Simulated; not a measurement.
**Geometry relaxation, with input and output: NbRu (part 1 of 2)**

The run: geometry relaxation of NbRu (P4/mmm, 2 atoms in the cell). Method and program: DFT LDA, scalar-relativistic, plane waves, PAW, no spin polarisation.

The structure derives from an entry of the Crystallography Open Database. It belongs to a series of runs on one base structure; here: relaxed at 3 GPa. Figures and captions count atoms from 1; the log counts them from 0 in places.

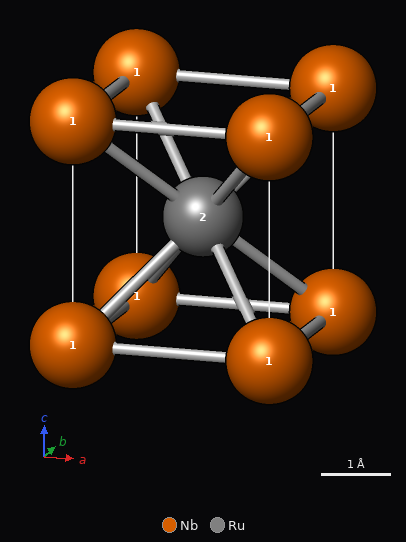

Fig. 1: The input geometry (ball-and-stick view of the cell of the calculation, seen slightly off an axis; atoms are numbered from 1 in the order of the input). An atom can appear more than once, as a periodic image. Near neighbours in the periodic cell (some may lie outside the picture): Nb has 4 Nb at 3.01 Å and 8 Ru at 2.71 Å; Ru has 8 Nb at 2.71 Å and 4 Ru at 3.01 Å.

**Input**
```yaml
crystal:
  lattice:
    - [3.007257525, 0.0, 0.0]
    - [0.0, 3.007257525, 0.0]
    - [0.0, 0.0, 3.362553485]
  atoms:
    - { symbol: Nb, position: [0.0, 0.0, 0.0] }
    - { symbol: Ru, position: [0.5, 0.5, 0.5] }
basis:
  ecutwfc: 420
kpoints:
  mp_grid: { grid: [14, 14, 12] }
hamiltonian:
  xc: lda
scf:
  occupations: { method: fermi_dirac, width: 0.15 }
output:
  forces: true
  stress: true
  eigenvalues: true
  write_density: true
  write_potential: true
  elf: true
  volumetric_format: npy
relax:
  adjacent_minimum: "off"
  f_tol: 0.001
  max_steps: 60
  cell: { stress_tol: 0.02, p_target: 3.0 }
```

Launched with:
```bash
dft run input.yaml --threads 1 --pin off --max-ram 3072MiB --backend cpu --events-out ev --progress --plain --runs-dir out
```

**Output**
```
Engine: dft, aarch64-unknown-linux-gnu
Pseudopotentials: kind: paw
Pseudopotential: Nb, paw, valence charge 13, recommended cutoff 420 eV (normal), Nb.paw
Pseudopotential: Ru, paw, valence charge 16, recommended cutoff 420 eV (normal), Ru.paw
Functional definition: SPW92
  exchange = slater_x
  correlation = pw_c
Crystal: 2 atoms, lattice volume = 30.410 Å³
Basis set: ecut = 420 eV, 595 PW (Γ)
Bands: 19, of which v1, the nominal top of the filled ones, is band 15 counted from 1 (14 counted from 0)
Symmetry: 16 space group operations
Space group: P4/mmm (ITA 123), of the structure as read, at distance tolerance 3.1e-5 Å
k-points: 252 of 2352
Non-local potential: Nb, projectors of the file, l = 0: 3, l = 1: 2, l = 2: 2, l = 3: 1
Non-local potential: Ru, projectors of the file, l = 0: 3, l = 1: 2, l = 2: 2, l = 3: 1
PAW form: soft (Blöchl's): semilocal exchange-correlation on the pseudo side does not see the compensation charge
PAW frozen core: Nb, regenerated for the run's functional, and the local potential with it (the file was generated under x = pbe(κ = 0.804, μ = 0.2195149727645171), c = pbe(β = 0.06672455060314922))
PAW frozen core: Ru, regenerated for the run's functional, and the local potential with it (the file was generated under x = pbe(κ = 0.804, μ = 0.2195149727645171), c = pbe(β = 0.06672455060314922))
PAW one-centre angular grid: Nb, 590 points (default); XC on 64 Gauss nodes
PAW one-centre angular grid: Ru, 590 points (default); XC on 64 Gauss nodes
Initial density: superposition of atomic densities (neutral atoms: chi_scale 0, normalization atom), corrected by the library's trained network
Initial wavefunctions: pseudopotential atomic-orbital guess
Functional: x = slater, c = lda
SCF iter   1: F=—  HF=-10201.299908 eV  |F-HF|=—  |Δ(HF+E_count)|=         —  Δρ=7.03e-3  dr2=3.97e-3  ethr=1.77e-3  ⟨swp⟩=5.0  Hψ=19802  notcnv=0
preconditioner: auto → none  [metal: Δε(μ)=0.004 eV  Ē_g=5.297 eV  σ=0.150 eV  W_gap=0.01  n_scr=6 (ndim 8)  ℏωp=24.3 eV  f_vac=0.000  D(μ)=2.14/eV (n_scr^D=26)  sad-step TF]
SCF iter   2: F=—  HF=-10201.300084 eV  |F-HF|=—  |Δ(HF+E_count)|=   1.76e-4  Δρ=3.77e-3  dr2=1.13e-3  ethr=1.37e-5  ⟨swp⟩=2.0  Hψ=9618  notcnv=0
SCF iter   3: F=—  HF=-10201.299842 eV  |F-HF|=—  |Δ(HF+E_count)|=   2.42e-4  Δρ=2.77e-4  dr2=2.53e-5  ethr=3.91e-6  ⟨swp⟩=2.3  Hψ=7085  notcnv=0
SCF iter   4: F=—  HF=-10201.299839 eV  |F-HF|=—  |Δ(HF+E_count)|=   2.43e-6  Δρ=8.04e-5  dr2=1.80e-6  ethr=8.73e-8  ⟨swp⟩=2.2  Hψ=8089  notcnv=0
iter 5 did not close the SCF: its close was put off for the readings that it lacked (scf_convergence_deferred on its scf_iter line)
SCF iter   5: F=-10201.299839 eV  HF=-10201.299839 eV  |F-HF|=1.02e-8  |Δ(HF+E_count)|=   3.25e-7  Δρ=9.78e-6  dr2=1.74e-8  ethr=6.22e-9  ⟨swp⟩=2.9  Hψ=8673  notcnv=0
SCF iter   6: F=-10201.299839 eV  HF=-10201.299839 eV  |F-HF|=4.58e-10  |Δ(HF+E_count)|=   4.79e-9  Δρ=2.53e-6  dr2=9.68e-10  ethr=5.99e-11  ⟨swp⟩=4.9  Hψ=27342  notcnv=0
SCF 1 converged in 6 iterations: F = -10201.299839 eV  dr2 = 9.68e-10
  greatest PAW one-centre occupation: 1.000 electrons in one spin orbital (limit 2), on the Ru atom at site 1 (counted from 0), in its partial waves of l = 0
relax step   1: F+E_penalty+E_count = -10201.29983896 eV  Δ(F+E_penalty+E_count) = +0.000e0 eV  max|allowed force component| = 4.930e-30 eV/Å  Δτ_max = 0.0000 Å  P = -0.003 GPa  Ω = 30.410 Å³  (6 SCF iters, dr2 threshold 1.00e-7 eV, accepted)
Crystal: 2 atoms, lattice volume = 29.468 Å³
Basis set: ecut = 420 eV, 559 PW (Γ)
Initial density: handed on by an earlier stage of this run
Initial wavefunctions: those handed on with the density
iter 1 solved again at ethr=6.44e-5 eV; its pass at ethr=3.10e-3 eV (dr2=1.87e-2 eV) is discarded
SCF iter   1: F=—  HF=-10201.276240 eV  |F-HF|=—  |Δ(HF+E_count)|=         —  Δρ=5.71e-3  dr2=1.65e-2  ethr=6.44e-5  ⟨swp⟩=1.0  Hψ=24872  notcnv=0
preconditioner: auto → none  [metal: Δε(μ)=0.011 eV  Ē_g=5.473 eV  σ=0.150 eV  W_gap=0.02  n_scr=6 (ndim 8)  ℏωp=24.7 eV  f_vac=0.000  D(μ)=2.11/eV (n_scr^D=26)]
SCF iter   2: F=—  HF=-10201.274704 eV  |F-HF|=—  |Δ(HF+E_count)|=   1.54e-3  Δρ=2.16e-3  dr2=2.42e-3  ethr=5.68e-5  ⟨swp⟩=1.0  Hψ=4788  notcnv=0
SCF iter   3: F=—  HF=-10201.274426 eV  |F-HF|=—  |Δ(HF+E_count)|=   2.77e-4  Δρ=3.33e-4  dr2=4.43e-5  ethr=8.35e-6  ⟨swp⟩=1.1  Hψ=4851  notcnv=0
SCF iter   4: F=—  HF=-10201.274421 eV  |F-HF|=—  |Δ(HF+E_count)|=   5.21e-6  Δρ=7.05e-5  dr2=7.08e-7  ethr=1.53e-7  ⟨swp⟩=2.1  Hψ=7824  notcnv=0
iter 5 did not close the SCF: its close was put off for the readings that it lacked (scf_convergence_deferred on its scf_iter line)
SCF iter   5: F=-10201.274421 eV  HF=-10201.274421 eV  |F-HF|=4.84e-10  |Δ(HF+E_count)|=   4.71e-8  Δρ=1.08e-5  dr2=1.28e-8  ethr=2.44e-9  ⟨swp⟩=2.3  Hψ=6931  notcnv=0
SCF iter   6: F=-10201.274421 eV  HF=-10201.274421 eV  |F-HF|=2.20e-10  |Δ(HF+E_count)|=   1.29e-9  Δρ=1.68e-6  dr2=4.97e-10  ethr=4.40e-11  ⟨swp⟩=5.1  Hψ=27335  notcnv=0
SCF 2 converged in 6 iterations: F = -10201.274421 eV  dr2 = 4.97e-10
relax step   2: F+E_penalty+E_count = -10201.27442103 eV  Δ(F+E_penalty+E_count) = +2.542e-2 eV  max|allowed force component| = 1.597e-29 eV/Å  Δτ_max = 0.0000 Å  P = +8.939 GPa  Ω = 29.468 Å³  energy of the carried Pulay correction = +1.398e-4 eV  (6 SCF iters, dr2 threshold 2.00e-7 eV, rejected (line search))
Crystal: 2 atoms, lattice volume = 30.087 Å³
Basis set: ecut = 420 eV, 587 PW (Γ)
iter 1 solved again at ethr=2.47e-5 eV; its pass at ethr=3.10e-3 eV (dr2=7.16e-3 eV) is discarded
SCF iter   1: F=—  HF=-10201.297835 eV  |F-HF|=—  |Δ(HF+E_count)|=         —  Δρ=3.84e-3  dr2=7.74e-3  ethr=2.47e-5  ⟨swp⟩=1.5  Hψ=25040  notcnv=0
preconditioner: auto → none  [metal: Δε(μ)=0.012 eV  Ē_g=5.367 eV  σ=0.150 eV  W_gap=0.02  n_scr=6 (ndim 8)  ℏωp=24.4 eV  f_vac=0.000  D(μ)=2.11/eV (n_scr^D=26)]
SCF iter   2: F=—  HF=-10201.297122 eV  |F-HF|=—  |Δ(HF+E_count)|=   7.13e-4  Δρ=1.44e-3  dr2=1.12e-3  ethr=2.47e-5  ⟨swp⟩=1.0  Hψ=4790  notcnv=0
SCF iter   3: F=—  HF=-10201.296994 eV  |F-HF|=—  |Δ(HF+E_count)|=   1.27e-4  Δρ=2.17e-4  dr2=1.87e-5  ethr=3.88e-6  ⟨swp⟩=1.1  Hψ=4844  notcnv=0
SCF iter   4: F=—  HF=-10201.296995 eV  |F-HF|=—  |Δ(HF+E_count)|=   3.15e-7  Δρ=4.71e-5  dr2=2.95e-7  ethr=6.46e-8  ⟨swp⟩=2.1  Hψ=7055  notcnv=0
SCF iter   5: F=—  HF=-10201.296994 eV  |F-HF|=—  |Δ(HF+E_count)|=   1.79e-7  Δρ=6.92e-6  dr2=5.03e-9  ethr=1.02e-9  ⟨swp⟩=2.1  Hψ=7348  notcnv=0
SCF iter   6: F=—  HF=-10201.296994 eV  |F-HF|=—  |Δ(HF+E_count)|=  8.66e-10  Δρ=9.54e-7  dr2=1.69e-10  ethr=1.74e-11  ⟨swp⟩=2.5  Hψ=8575  notcnv=0
SCF iter   7: F=—  HF=-10201.296994 eV  |F-HF|=—  |Δ(HF+E_count)|=  2.91e-11  Δρ=2.70e-7  dr2=7.99e-12  ethr=1.00e-12  ⟨swp⟩=2.5  Hψ=7053  notcnv=0
SCF iter   8: F=-10201.296994 eV  HF=-10201.296994 eV  |F-HF|=1.82e-12  |Δ(HF+E_count)|=  1.82e-12  Δρ=5.91e-8  dr2=4.96e-13  ethr=1.00e-12  ⟨swp⟩=4.9  Hψ=18062  notcnv=0
the search or the solves at the SCF's close seem to have found levels that the self-consistency loop had missed (the run counts 1). By its estimate they hold under 1e-12 electrons; where the run keeps them, the occupations were computed again with them
SCF 3 converged in 8 iterations: F = -10201.296994 eV  dr2 = 4.96e-13
relax step   3: F+E_penalty+E_count = -10201.29699448 eV  Δ(F+E_penalty+E_count) = +2.844e-3 eV  max|allowed force component| = 2.681e-28 eV/Å  Δτ_max = 0.0000 Å  P = +2.901 GPa  Ω = 30.087 Å³  energy of the carried Pulay correction = +4.754e-5 eV  (8 SCF iters, accepted)
Crystal: 2 atoms, lattice volume = 30.076 Å³
iter 1 solved again at ethr=7.39e-9 eV; its pass at ethr=3.10e-3 eV (dr2=2.14e-6 eV) is discarded
SCF iter   1: F=—  HF=-10201.296802 eV  |F-HF|=—  |Δ(HF+E_count)|=         —  Δρ=6.54e-5  dr2=2.22e-6  ethr=7.39e-9  ⟨swp⟩=2.3  Hψ=21856  notcnv=0
preconditioner: auto → none  [metal: Δε(μ)=0.005 eV  Ē_g=5.357 eV  σ=0.150 eV  W_gap=0.01  n_scr=6 (ndim 8)  ℏωp=24.4 eV  f_vac=0.000  D(μ)=2.13/eV (n_scr^D=26)]
SCF iter   2: F=—  HF=-10201.296801 eV  |F-HF|=—  |Δ(HF+E_count)|=   1.99e-7  Δρ=2.42e-5  dr2=3.14e-7  ethr=7.39e-9  ⟨swp⟩=1.0  Hψ=4790  notcnv=0
iter 3 did not close the SCF: its close was put off for the readings that it lacked (scf_convergence_deferred on its scf_iter line)
SCF iter   3: F=-10201.296801 eV  HF=-10201.296801 eV  |F-HF|=5.76e-9  |Δ(HF+E_count)|=   3.56e-8  Δρ=3.97e-6  dr2=6.65e-9  ethr=1.08e-9  ⟨swp⟩=1.1  Hψ=4817  notcnv=0
iter 4 did not close the SCF: its close was put off for the readings that it lacked (scf_convergence_deferred on its scf_iter line)
SCF iter   4: F=-10201.296801 eV  HF=-10201.296801 eV  |F-HF|=5.09e-11  |Δ(HF+E_count)|=  6.80e-10  Δρ=8.39e-7  dr2=1.17e-10  ethr=2.29e-11  ⟨swp⟩=2.3  Hψ=6058  notcnv=0
iter 5 did not close the SCF: its close was put off for the readings that it lacked (scf_convergence_deferred on its scf_iter line)
SCF iter   5: F=-10201.296801 eV  HF=-10201.296801 eV  |F-HF|=0.00e0  |Δ(HF+E_count)|=  7.28e-12  Δρ=1.47e-7  dr2=2.33e-12  ethr=1.00e-12  ⟨swp⟩=1.9  Hψ=6516  notcnv=0
SCF iter   6: F=-10201.296801 eV  HF=-10201.296801 eV  |F-HF|=3.64e-12  |Δ(HF+E_count)|=  1.82e-12  Δρ=1.39e-8  dr2=2.52e-14  ethr=1.00e-12  ⟨swp⟩=3.4  Hψ=18470  notcnv=0
SCF 4 converged in 6 iterations: F = -10201.296801 eV  dr2 = 2.52e-14
relax step   4: F+E_penalty+E_count = -10201.29680130 eV  Δ(F+E_penalty+E_count) = +1.932e-4 eV  max|allowed force component| = 3.353e-30 eV/Å  Δτ_max = 0.0000 Å  P = +2.999 GPa  Ω = 30.076 Å³  energy of the carried Pulay correction = +4.911e-5 eV  (6 SCF iters, accepted)
Initial wavefunctions: pseudopotential atomic-orbital guess (no wavefunctions were taken with the density)
iter 1 solved again at ethr=4.02e-8 eV; its pass at ethr=3.10e-3 eV (dr2=1.17e-5 eV) is discarded
SCF iter   1: F=—  HF=-10201.296756 eV  |F-HF|=—  |Δ(HF+E_count)|=         —  Δρ=7.10e-6  dr2=1.31e-9  ethr=4.02e-8  ⟨swp⟩=3.0  Hψ=34122  notcnv=0
eigensolver tolerance schedule: the retry pair's looser diagonalisation over-reported the residual by 8883.74 of it (diagonalisation noise at 0.13 of the residual, at the tolerance the schedule requests for it); recorded, not acted on — ethr = c·dr2/N_el stays at c = 1.0e-1
preconditioner: auto → none  [metal: Δε(μ)=0.005 eV  Ē_g=5.358 eV  σ=0.150 eV  W_gap=0.01  n_scr=6 (ndim 8)  ℏωp=24.4 eV  f_vac=0.000  D(μ)=2.13/eV (n_scr^D=26)]
SCF iter   2: F=—  HF=-10201.296756 eV  |F-HF|=—  |Δ(HF+E_count)|=   4.13e-7  Δρ=3.45e-6  dr2=3.08e-10  ethr=4.52e-12  ⟨swp⟩=3.0  Hψ=10564  notcnv=0
SCF iter   3: F=—  HF=-10201.296756 eV  |F-HF|=—  |Δ(HF+E_count)|=  6.22e-10  Δρ=3.09e-7  dr2=1.83e-11  ethr=1.06e-12  ⟨swp⟩=2.3  Hψ=8091  notcnv=0
iter 4 did not close the SCF: its close was put off for the readings that it lacked (scf_convergence_deferred on its scf_iter line)
SCF iter   4: F=-10201.296756 eV  HF=-10201.296756 eV  |F-HF|=1.82e-12  |Δ(HF+E_count)|=    0.00e0  Δρ=9.24e-8  dr2=7.96e-13  ethr=1.00e-12  ⟨swp⟩=1.0  Hψ=4788  notcnv=0
iter 5 did not close the SCF: its close was put off for the readings that it lacked (scf_convergence_deferred on its scf_iter line)
SCF iter   5: F=-10201.296756 eV  HF=-10201.296756 eV  |F-HF|=1.82e-12  |Δ(HF+E_count)|=  1.82e-12  Δρ=4.00e-8  dr2=1.19e-13  ethr=1.00e-12  ⟨swp⟩=1.0  Hψ=4788  notcnv=0
iter 6 did not close the SCF: its close was put off for the readings that it lacked (scf_convergence_deferred on its scf_iter line)
SCF iter   6: F=-10201.296756 eV  HF=-10201.296756 eV  |F-HF|=1.82e-12  |Δ(HF+E_count)|=    0.00e0  Δρ=2.86e-9  dr2=2.34e-15  ethr=1.00e-12  ⟨swp⟩=1.0  Hψ=4788  notcnv=0
iter 7 did not close the SCF: its close was put off for the readings that it lacked (scf_convergence_deferred on its scf_iter line)
SCF iter   7: F=-10201.296756 eV  HF=-10201.296756 eV  |F-HF|=0.00e0  |Δ(HF+E_count)|=  1.82e-12  Δρ=4.95e-10  dr2=5.82e-17  ethr=1.00e-12  ⟨swp⟩=1.0  Hψ=4788  notcnv=0
SCF iter   8: F=-10201.296756 eV  HF=-10201.296756 eV  |F-HF|=1.82e-12  |Δ(HF+E_count)|=  1.82e-12  Δρ=1.87e-10  dr2=7.72e-18  ethr=1.00e-12  ⟨swp⟩=2.0  Hψ=11453  notcnv=0
SCF 5 converged in 8 iterations: F = -10201.296756 eV  dr2 = 7.72e-18
relax step   5: F+E_penalty+E_count = -10201.29675600 eV  Δ(F+E_penalty+E_count) = +4.530e-5 eV  max|allowed force component| = 9.269e-30 eV/Å  Δτ_max = 0.0000 Å  P = +2.998 GPa  Ω = 30.076 Å³  stress off target by 2.47e-3 GPa  SCF on the basis re-selected at this cell (its energy is not comparable with the rows above)  (8 SCF iters)
```

Time and hardware: the LDA cell relaxation behind this (2 atoms in its input) needed 45 s of wall time on one thread of Arm Neoverse V1, with a peak memory of 0.42 GiB. The host was shared, and the program was a development build.
